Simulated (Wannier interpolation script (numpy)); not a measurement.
# HfPd: spin Hall effect against filling

HfPd, cubic, space group Pm3̄m (No. 221), with a = 3.306 Å. The run is a PBE calculation with spin–orbit coupling in the unnamed code; Wannier functions (4 × 4 × 4 k-points) carry it to the 76 × 76 × 76 points of the sum, with Fermi occupations at 300 K. The component σ^z_xy gives the flow along x of spin along z when the field points along y; the unit is (ħ/e) S/cm, and numbers given in ħ/2e are twice as large. In this cubic crystal one number holds for every such set of perpendicular axes, up to the sign.

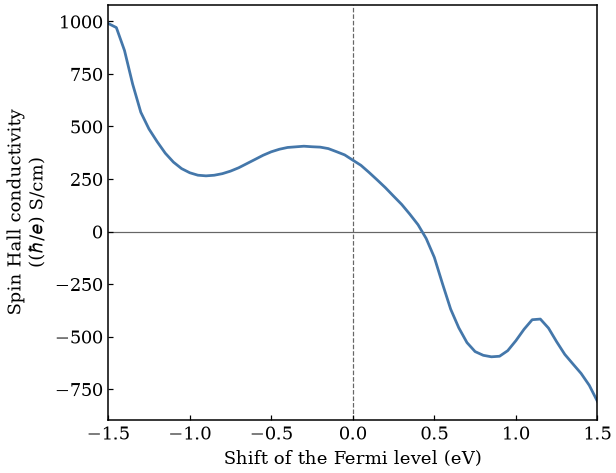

At the Fermi level the spin Hall conductivity is 340 (ħ/e) S/cm. Within 0.1 eV to either side it lies between 281 and 380 (ħ/e) S/cm. The curve crosses zero at about +0.40 eV. The curve lies farthest from zero at −1.50 eV, the edge of the range, with 990 (ħ/e) S/cm. Other potentials or Wannier functions can move such values by a tenth or more. Moving along the axis means filling or emptying the same bands, so it only hints at what an alloy would do. The sum holds the intrinsic contribution only, without scattering. The structure is taken as given: this run doesn't tell whether it is the form that the compound takes at room conditions.

Measured cost: 52 s on 4 threads of Intel Xeon Platinum 8375C at 2.90GHz (Ice Lake), shared host (Wannier interpolation script, sums over meshes up to 76×76×76, PBE, spin-orbit, HfPd, 2 atoms, k-mesh 4×4×4, cutoff 420 eV). The earlier runs whose files it reads are not counted.
